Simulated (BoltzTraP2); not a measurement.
# CdS: Seebeck coefficient across the gap

Greenockite (CdS) (space group P6₃mc, No. 186), with a = 4.150 Å and c = 6.737 Å. Bands from the unnamed code with LDA, interpolated and summed by BoltzTraP2 with a constant relaxation time.

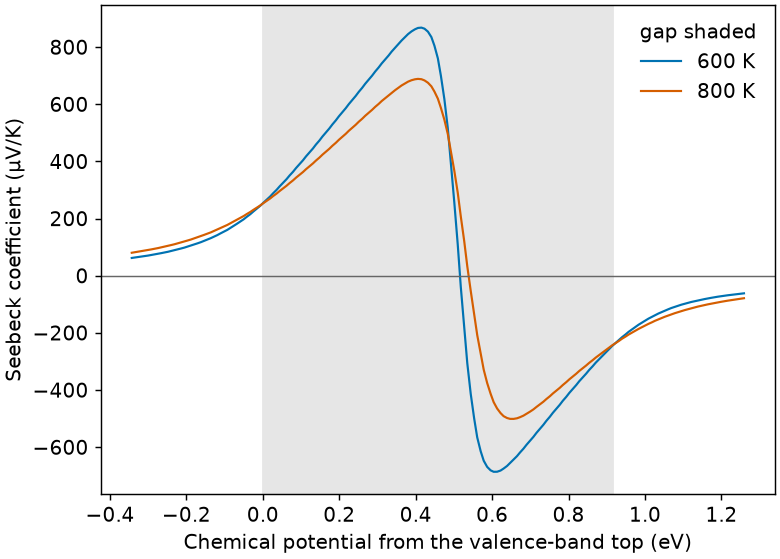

At 600 K S reaches 868 µV/K on the hole side of the gap and −686 µV/K on the electron side. It passes through zero at 0.52 eV, where the parts of holes and electrons cancel. The rule of Goldsmid and Sharp, E_g ≈ 2e|S|T at the largest |S|, gives 1.04 eV; the gap of these bands is 0.92 eV. The rule is rough where one side conducts better than the other, as here. LDA tends to make gaps too small, and the peaks with them. The bands have no spin–orbit coupling, which in a crystal with Cd shifts and splits the band edges somewhat.

Values given without a source come from calculations.

Wall times in the study that this comes from, which may hold more runs than are used here (LDA, CdS, 4 atoms), all on 2 threads of Intel Xeon Platinum 8488C (Sapphire Rapids), shared host:

| program | run | k-mesh | cutoff | dense mesh | wall time |
| --- | --- | --- | --- | --- | --- |
| unnamed code | SCF | 9×9×4 | 420 eV | – | 3.7 s |
| unnamed code | SCF, dense-mesh levels and bands, from a saved state | 9×9×4 | 420 eV | 18×18×10 | 22 s |
| BoltzTraP2 | BoltzTraP2 interpolation and integration | – | – | 18×18×10 | 6.2 s |
